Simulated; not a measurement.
# CH₈OSi₂: geometry relaxation

- system: CH₈OSi₂
- method: RKS PBE0-D4/def2-TZVP

Figures and captions count atoms from 1; the log counts them from 0 in places.

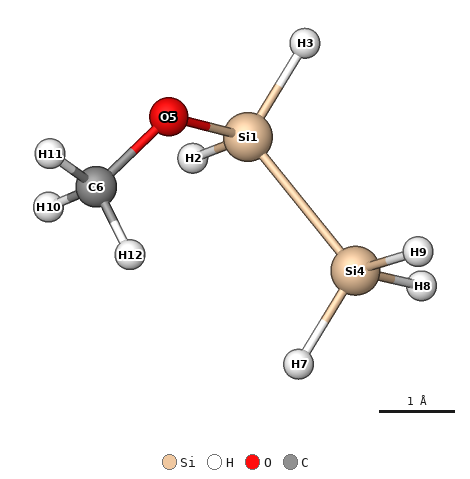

Fig. 1: The input geometry (ball-and-stick view, seen at a tilt; atoms are numbered from 1 in the order of the input).

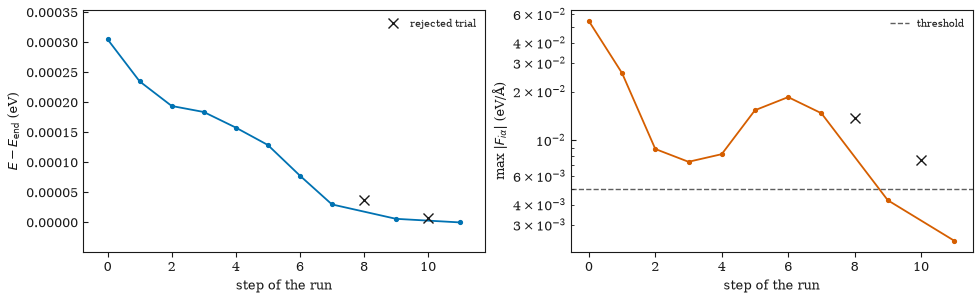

Fig. 2: Progress of the relaxation, step by step (the first geometry is step 0 here and step 1 in the log).

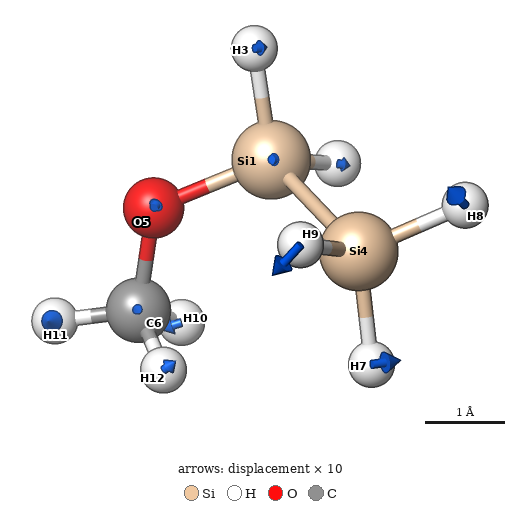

Fig. 3: The starting structure with the displacements as blue arrows, magnified 10 times (ball-and-stick view, seen at a tilt). The two geometries are laid on each other by the best rigid fit. The atom that moves furthest after the best rigid fit is H9 (0.059 Å). By element the largest moves are H 0.059 Å, O 0.018 Å, Si 0.014 Å, C 0.010 Å. The energy falls by next to nothing (0.0 eV) in 11 geometry steps. The largest force component goes from 0.055 to 0.0024 eV/Å. The line search rejected the trial steps at points 8, 10 (counted from 0) and went back. (Atoms are counted from 1 in the order of the input.)

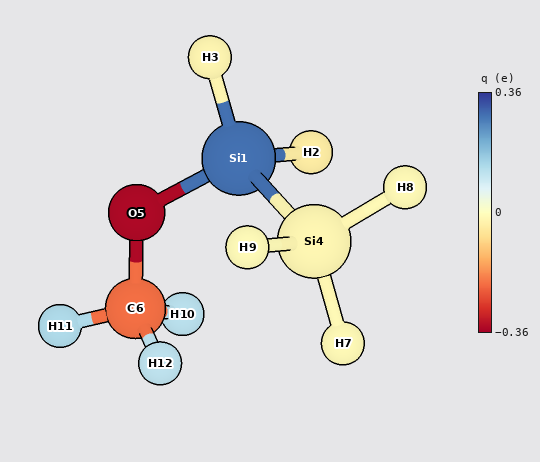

Fig. 4: Mulliken charges, as the colour of each atom (ball-and-stick view, seen at a tilt; atoms are numbered from 1 in the order of the input). By element: Si −0.02 to +0.29, H −0.04 to +0.14, O −0.34 and C −0.21 e.

The input that produced these results follows, with the program's output.

**Input file**
```yaml
crystal:
  periodic: [false, false, false]
  atoms:
    - {symbol: Si, position_ang: [-0.942001, -1.024143, 0.049729]}
    - {symbol: H, position_ang: [-1.935748, -1.259943, -1.040921]}
    - {symbol: H, position_ang: [-1.023808, -2.133463, 1.032070]}
    - {symbol: Si, position_ang: [-1.440542, 1.029663, 1.077463]}
    - {symbol: O, position_ang: [0.589275, -1.073766, -0.560324]}
    - {symbol: C, position_ang: [1.014656, -0.230188, -1.605341]}
    - {symbol: H, position_ang: [-1.298338, 2.157233, 0.114737]}
    - {symbol: H, position_ang: [-2.850860, 1.003727, 1.555340]}
    - {symbol: H, position_ang: [-0.547034, 1.288767, 2.238061]}
    - {symbol: H, position_ang: [0.377028, -0.334578, -2.491055]}
    - {symbol: H, position_ang: [2.033469, -0.510692, -1.876898]}
    - {symbol: H, position_ang: [1.015216, 0.822437, -1.299117]}
basis:
  gaussian: {orbitals: def2-TZVP}
hamiltonian: {xc: pbe0, dispersion: d4}
relax: {f_tol: 0.005, max_steps: 200}
```

Command:
```bash
dft run in.yaml --threads 8 --pin off --events-out ev --progress --plain --max-ram 19148MiB
```

**The program's output**
```
Functional definition: PBE0
  name "PBE0"
  cite "Adamo & Barone, J. Chem. Phys. 110, 6158 (1999) doi:10.1063/1.478522"
  cite "Perdew, Burke & Ernzerhof, Phys. Rev. Lett. 77, 3865 (1996) doi:10.1103/PhysRevLett.77.3865"
  parent pbe
  parameter a = 0.25
  parameter kappa = 0.804
  parameter beta = 0.06672455060314922
  exchange = (1 - a)*pbe_x(kappa = kappa, mu = beta*pi^2/3) + a*exact_x
  correlation = pbe_c(beta = beta)
1219 factors; their error is unknown
mean field evaluation 1: about -18956.9415 eV, gradient 4.9e1 eV
mean field evaluation 2: about -18950.3650 eV, gradient 7.7e1 eV
mean field evaluation 4: about -18961.5156 eV, gradient 3.5e0 eV
mean field evaluation 8: about -18961.5399 eV, gradient 2.2e-2 eV
mean field evaluation 16: about -18961.6052 eV, gradient 1.5e-5 eV
mean field -18961.60524921 eV, -696.8261402707 hartree, gradient 1.5e-5 eV, S^2 0.000000; 0 other end points of the search recorded, 0 dependent functions left out
the calculation of the forces begins
reference -18961.60528607 eV, -696.8261416255 hartree; 25, 25 occupied and 159, 159 virtual orbitals, 1219 factors
relax step   1: F+E_penalty+E_count = -18961.80949280 eV  Δ(F+E_penalty+E_count) = +0.000e0 eV  max|allowed force component| = 5.451e-2 eV/Å  Δτ_max = 0.0000 Å  (27 SCF iters, accepted)
these checks for a lower state are left out or cut short: starts, cluster_reference, orbital_swaps, neighbouring_geometries, increment
1219 factors; their error is unknown
mean field -18961.60533128 eV, -696.8261432867 hartree, gradient 1.1e-5 eV, S^2 0.000000; 0 other end points of the search recorded, 0 dependent functions left out
[... from here on the field's lines of each further geometry are left out, up to the last ...]
relax step   2: F+E_penalty+E_count = -18961.80956277 eV  Δ(F+E_penalty+E_count) = -6.997e-5 eV  max|allowed force component| = 2.596e-2 eV/Å  Δτ_max = 0.0033 Å  (24 SCF iters, accepted)
relax step   3: F+E_penalty+E_count = -18961.80960428 eV  Δ(F+E_penalty+E_count) = -4.151e-5 eV  max|allowed force component| = 8.828e-3 eV/Å  Δτ_max = 0.0023 Å  (23 SCF iters, accepted)
relax step   4: F+E_penalty+E_count = -18961.80961423 eV  Δ(F+E_penalty+E_count) = -9.952e-6 eV  max|allowed force component| = 7.358e-3 eV/Å  Δτ_max = 0.0024 Å  (23 SCF iters, accepted)
relax step   5: F+E_penalty+E_count = -18961.80964007 eV  Δ(F+E_penalty+E_count) = -2.584e-5 eV  max|allowed force component| = 8.201e-3 eV/Å  Δτ_max = 0.0039 Å  (22 SCF iters, accepted)
relax step   6: F+E_penalty+E_count = -18961.80966945 eV  Δ(F+E_penalty+E_count) = -2.937e-5 eV  max|allowed force component| = 1.532e-2 eV/Å  Δτ_max = 0.0065 Å  (32 SCF iters, accepted)
relax step   7: F+E_penalty+E_count = -18961.80971994 eV  Δ(F+E_penalty+E_count) = -5.050e-5 eV  max|allowed force component| = 1.847e-2 eV/Å  Δτ_max = 0.0146 Å  (31 SCF iters, accepted)
relax step   8: F+E_penalty+E_count = -18961.80976782 eV  Δ(F+E_penalty+E_count) = -4.788e-5 eV  max|allowed force component| = 1.469e-2 eV/Å  Δτ_max = 0.0201 Å  (31 SCF iters, accepted)
relax step   9: F+E_penalty+E_count = -18961.80976049 eV  Δ(F+E_penalty+E_count) = +7.327e-6 eV  max|allowed force component| = 1.375e-2 eV/Å  Δτ_max = 0.0156 Å  (31 SCF iters, rejected (line search))
relax step  10: F+E_penalty+E_count = -18961.80979173 eV  Δ(F+E_penalty+E_count) = -2.391e-5 eV  max|allowed force component| = 4.257e-3 eV/Å  Δτ_max = 0.0076 Å  (31 SCF iters, accepted)
relax step  11: F+E_penalty+E_count = -18961.80979036 eV  Δ(F+E_penalty+E_count) = +1.373e-6 eV  max|allowed force component| = 7.543e-3 eV/Å  Δτ_max = 0.0061 Å  (23 SCF iters, rejected (line search))
the calculation of the forces begins
reference -18961.60544819 eV, -696.8261475834 hartree; 25, 25 occupied and 159, 159 virtual orbitals, 1219 factors
relax step  12: F+E_penalty+E_count = -18961.80979842 eV  Δ(F+E_penalty+E_count) = -6.686e-6 eV  max|allowed force component| = 2.393e-3 eV/Å  Δτ_max = 0.0029 Å  (21 SCF iters, accepted)
1219 factors; their error is unknown
mean field evaluation 96: about -18961.5404 eV, gradient 1.2e-1 eV
mean field -18961.60541135 eV, -696.8261462293 hartree, gradient 1.7e-5 eV, S^2 0.000000; 1 other end points of the search recorded, 0 dependent functions left out
the calculation of the forces begins
reference -18961.60544819 eV, -696.8261475834 hartree; 25, 25 occupied and 159, 159 virtual orbitals, 1219 factors
Total energy: -18961.80983527 eV, -696.8336586697 hartree
Atom 0 at    -0.952404    -1.026811     0.040060 Å, force     0.002393    -0.000744    -0.000413 eV/Å
Atom 1 at    -1.951862    -1.254956    -1.047174 Å, force    -0.000311     0.000628     0.000217 eV/Å
Atom 2 at    -1.042455    -2.134956     1.023104 Å, force    -0.000096     0.000088     0.000234 eV/Å
Atom 3 at    -1.437629     1.029020     1.070384 Å, force    -0.001257     0.001018     0.000101 eV/Å
Atom 4 at     0.577606    -1.085361    -0.568130 Å, force    -0.001097     0.000341     0.000159 eV/Å
Atom 5 at     1.019267    -0.230416    -1.595986 Å, force     0.000134    -0.000602     0.000126 eV/Å
Atom 6 at    -1.339524     2.155241     0.100479 Å, force    -0.000176    -0.000416    -0.000227 eV/Å
Atom 7 at    -2.829389     0.993390     1.599260 Å, force     0.000423     0.000127     0.000017 eV/Å
Atom 8 at    -0.505808     1.302318     2.197998 Å, force     0.000123    -0.000830    -0.000427 eV/Å
Atom 9 at     0.406922    -0.337073    -2.499232 Å, force     0.000084     0.000334    -0.000019 eV/Å
Atom 10 at     2.048469    -0.496193    -1.842114 Å, force    -0.000279     0.000043     0.000043 eV/Å
Atom 11 at     0.998120     0.820851    -1.284906 Å, force     0.000061     0.000012     0.000189 eV/Å
Dipole moment:     0.022240     0.128751    -0.174105 e Å
```

**Trajectory as extended XYZ (Å, eV, eV/Å), 9 of the 12 frames kept, from step=1 to step=12**
```
12
Properties=species:S:1:pos:R:3:forces:R:3 step=1 energy=-18961.80949
Si   -0.9420   -1.0241    0.0497    0.0545  -0.0073  -0.0206
H    -1.9357   -1.2599   -1.0409   -0.0085   0.0046   0.0035
H    -1.0238   -2.1335    1.0321   -0.0046   0.0006   0.0031
Si   -1.4405    1.0297    1.0775   -0.0161  -0.0098  -0.0156
O     0.5893   -1.0738   -0.5603   -0.0267   0.0124   0.0034
C     1.0147   -0.2302   -1.6053   -0.0060  -0.0173   0.0238
H    -1.2983    2.1572    0.1147    0.0005   0.0038   0.0025
H    -2.8509    1.0037    1.5553    0.0017   0.0040   0.0049
H    -0.5470    1.2888    2.2381    0.0069   0.0016   0.0047
H     0.3770   -0.3346   -2.4911    0.0006   0.0047  -0.0073
H     2.0335   -0.5107   -1.8769    0.0005  -0.0016   0.0002
H     1.0152    0.8224   -1.2991   -0.0028   0.0045  -0.0025
12
Properties=species:S:1:pos:R:3:forces:R:3 step=2 energy=-18961.80956
Si   -0.9404   -1.0249    0.0496    0.0202  -0.0010  -0.0163
H    -1.9371   -1.2575   -1.0392   -0.0004  -0.0046  -0.0005
H    -1.0236   -2.1336    1.0326   -0.0007   0.0011  -0.0002
Si   -1.4425    1.0287    1.0759    0.0041   0.0011   0.0018
O     0.5901   -1.0748   -0.5610   -0.0260   0.0080   0.0061
C     1.0153   -0.2306   -1.6053    0.0000  -0.0072   0.0104
H    -1.3003    2.1581    0.1153   -0.0010   0.0000  -0.0017
H    -2.8515    1.0055    1.5577    0.0011  -0.0033  -0.0002
H    -0.5466    1.2870    2.2353    0.0031   0.0032   0.0033
H     0.3784   -0.3343   -2.4918    0.0002   0.0009  -0.0024
H     2.0344   -0.5106   -1.8765    0.0005   0.0004   0.0003
H     1.0151    0.8220   -1.2989   -0.0010   0.0015  -0.0007
12
Properties=species:S:1:pos:R:3:forces:R:3 step=4 energy=-18961.80961
Si   -0.9419   -1.0253    0.0487    0.0074   0.0040  -0.0049
H    -1.9395   -1.2590   -1.0391   -0.0002  -0.0023  -0.0006
H    -1.0241   -2.1338    1.0319   -0.0010  -0.0001   0.0002
Si   -1.4416    1.0285    1.0759    0.0019   0.0006   0.0015
O     0.5878   -1.0739   -0.5617   -0.0055  -0.0021   0.0036
C     1.0155   -0.2301   -1.6049   -0.0004  -0.0058   0.0044
H    -1.3006    2.1576    0.1147   -0.0019   0.0006  -0.0017
H    -2.8499    1.0050    1.5594   -0.0009  -0.0010   0.0009
H    -0.5445    1.2881    2.2343    0.0022  -0.0001   0.0002
H     0.3814   -0.3353   -2.4931   -0.0007   0.0015  -0.0061
H     2.0357   -0.5093   -1.8729   -0.0007   0.0011   0.0016
H     1.0130    0.8227   -1.2994    0.0000   0.0037   0.0009
12
Properties=species:S:1:pos:R:3:forces:R:3 step=5 energy=-18961.80964
Si   -0.9429   -1.0252    0.0479   -0.0077   0.0012   0.0013
H    -1.9413   -1.2602   -1.0389   -0.0002   0.0009  -0.0006
H    -1.0251   -2.1335    1.0314   -0.0001   0.0000   0.0011
Si   -1.4412    1.0287    1.0759    0.0017   0.0000  -0.0006
O     0.5860   -1.0743   -0.5628    0.0082  -0.0053  -0.0005
C     1.0158   -0.2301   -1.6045    0.0005   0.0003  -0.0003
H    -1.3028    2.1575    0.1139   -0.0013   0.0006   0.0003
H    -2.8487    1.0046    1.5620   -0.0002  -0.0006   0.0017
H    -0.5415    1.2883    2.2324    0.0000   0.0001  -0.0021
H     0.3847   -0.3356   -2.4948   -0.0005  -0.0002  -0.0025
H     2.0371   -0.5080   -1.8696   -0.0006   0.0007   0.0016
H     1.0113    0.8228   -1.2990    0.0001   0.0024   0.0008
12
Properties=species:S:1:pos:R:3:forces:R:3 step=7 energy=-18961.80972
Si   -0.9479   -1.0254    0.0439   -0.0185  -0.0006   0.0073
H    -1.9482   -1.2602   -1.0412    0.0013   0.0034   0.0005
H    -1.0318   -2.1324    1.0290    0.0002   0.0006  -0.0005
Si   -1.4397    1.0292    1.0738   -0.0005   0.0013  -0.0004
O     0.5805   -1.0786   -0.5667    0.0170  -0.0074  -0.0057
C     1.0177   -0.2305   -1.6018   -0.0015   0.0119  -0.0098
H    -1.3179    2.1586    0.1098   -0.0010  -0.0027   0.0026
H    -2.8408    0.9998    1.5783    0.0030   0.0006   0.0001
H    -0.5259    1.2922    2.2187   -0.0022   0.0001  -0.0045
H     0.3981   -0.3380   -2.5005    0.0043  -0.0018   0.0114
H     2.0438   -0.5018   -1.8547   -0.0014   0.0002   0.0005
H     1.0035    0.8222   -1.2950   -0.0005  -0.0056  -0.0015
12
Properties=species:S:1:pos:R:3:forces:R:3 step=8 energy=-18961.80977
Si   -0.9512   -1.0263    0.0410   -0.0138   0.0023   0.0082
H    -1.9520   -1.2564   -1.0447    0.0016   0.0001   0.0013
H    -1.0386   -2.1332    1.0259   -0.0002  -0.0005  -0.0033
Si   -1.4384    1.0289    1.0720   -0.0007   0.0060   0.0006
O     0.5776   -1.0831   -0.5686    0.0121  -0.0046  -0.0056
C     1.0190   -0.2308   -1.5985   -0.0017   0.0113  -0.0117
H    -1.3320    2.1569    0.1045   -0.0014  -0.0042   0.0033
H    -2.8337    0.9953    1.5927    0.0068   0.0004  -0.0012
H    -0.5120    1.2983    2.2055   -0.0050  -0.0020  -0.0051
H     0.4065   -0.3390   -2.5020    0.0063  -0.0009   0.0147
H     2.0482   -0.4971   -1.8442   -0.0040   0.0006   0.0009
H     0.9980    0.8215   -1.2897   -0.0002  -0.0085  -0.0023
12
Properties=species:S:1:pos:R:3:forces:R:3 step=9 energy=-18961.80976 accepted=F
Si   -0.9534   -1.0268    0.0398   -0.0012  -0.0037  -0.0097
H    -1.9529   -1.2549   -1.0474   -0.0009   0.0030  -0.0003
H    -1.0445   -2.1366    1.0209    0.0003   0.0064   0.0049
Si   -1.4367    1.0301    1.0689   -0.0073   0.0005   0.0137
O     0.5765   -1.0863   -0.5683    0.0050   0.0008  -0.0039
C     1.0194   -0.2307   -1.5950   -0.0007   0.0021  -0.0052
H    -1.3438    2.1580    0.0999    0.0011  -0.0086   0.0024
H    -2.8268    0.9915    1.6031    0.0064   0.0025  -0.0037
H    -0.5018    1.3031    2.1946   -0.0030   0.0005  -0.0067
H     0.4101   -0.3389   -2.5005    0.0046   0.0007   0.0089
H     2.0501   -0.4943   -1.8379   -0.0044   0.0010   0.0010
H     0.9952    0.8208   -1.2843    0.0001  -0.0052  -0.0015
12
Properties=species:S:1:pos:R:3:forces:R:3 step=11 energy=-18961.80979 accepted=F
Si   -0.9526   -1.0273    0.0402    0.0075   0.0059  -0.0065
H    -1.9520   -1.2534   -1.0475   -0.0001  -0.0036   0.0000
H    -1.0432   -2.1357    1.0229   -0.0008   0.0005  -0.0001
Si   -1.4374    1.0291    1.0694   -0.0002  -0.0022   0.0028
O     0.5777   -1.0860   -0.5678   -0.0055  -0.0003   0.0022
C     1.0192   -0.2303   -1.5952    0.0002  -0.0042   0.0030
H    -1.3416    2.1556    0.0997    0.0005  -0.0013  -0.0021
H    -2.8284    0.9924    1.6001   -0.0005   0.0009   0.0015
H    -0.5038    1.3025    2.1954   -0.0001   0.0012   0.0019
H     0.4069   -0.3368   -2.4983   -0.0014   0.0009  -0.0038
H     2.0485   -0.4958   -1.8415    0.0005  -0.0001   0.0000
H     0.9978    0.8207   -1.2836    0.0000   0.0022   0.0010
12
Properties=species:S:1:pos:R:3:forces:R:3 step=12 energy=-18961.80980
Si   -0.9524   -1.0268    0.0401    0.0024  -0.0007  -0.0004
H    -1.9519   -1.2550   -1.0472   -0.0003   0.0006   0.0002
H    -1.0425   -2.1350    1.0231   -0.0001   0.0001   0.0002
Si   -1.4376    1.0290    1.0704   -0.0013   0.0010   0.0001
O     0.5776   -1.0854   -0.5681   -0.0011   0.0003   0.0002
C     1.0193   -0.2304   -1.5960    0.0001  -0.0006   0.0001
H    -1.3395    2.1552    0.1005   -0.0002  -0.0004  -0.0002
H    -2.8294    0.9934    1.5993    0.0004   0.0001   0.0000
H    -0.5058    1.3023    2.1980    0.0001  -0.0008  -0.0004
H     0.4069   -0.3371   -2.4992    0.0001   0.0003   0.0000
H     2.0485   -0.4962   -1.8421   -0.0003   0.0000   0.0000
H     0.9981    0.8209   -1.2849    0.0001   0.0000   0.0002
```

**Key numbers**

```csv
quantity,value
outcome,converged
total energy,−18961.8098 eV
mean-field energy,−18961.6054 eV
dispersion energy,−0.2044 eV
SCF solution under orbital rotations,stable
largest force (length of the vector) at the end,0.003 eV/Å
dipole moment,1.05 D
hardware,"8 threads of Arm Neoverse V1, 23 GiB of memory available, shared host"
wall time,19 s (CPU time 2.2 min)
peak memory,0.63 GiB
```
